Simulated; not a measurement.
# KF: why a crystal expands when it is heated

Carobbiite (KF), cubic, space group Fm3̄m (No. 225). Phonons at six volumes (LDA) give the vibrational free energy that is added to the static energy. Triangles mark the minima; the curves are shifted so that they don't overlap.

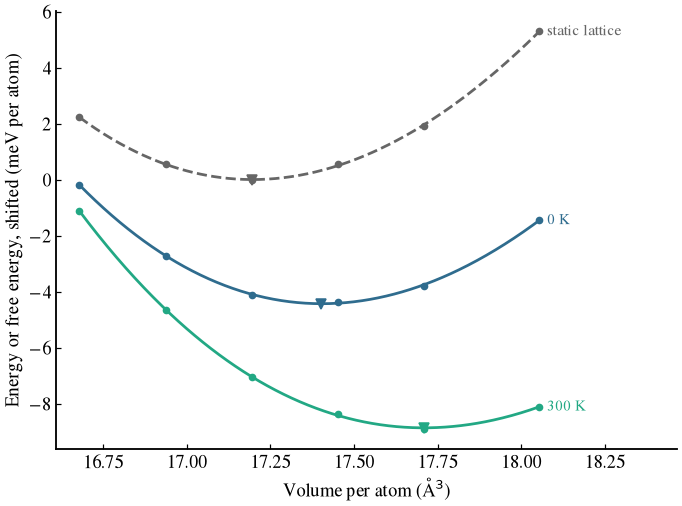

Zero-point vibrations alone move the best volume from 17.20 to 17.40 Å³ per atom, by 1.20 %. At 300 K the minimum lies at 17.71 Å³, 1.8 % above that at 0 K. Where phonons soften on expansion, a larger volume gains entropy, and with temperature that outweighs the elastic cost.

Unless a measurement is named, the values are calculated.

Cost of the run (DFPT phonons, LDA, KF, 2 atoms, k-mesh 8×8×8, cutoff 420 eV, q-mesh 4×4×4): 37 s of wall time on 4 threads of Arm Neoverse V2, shared host.
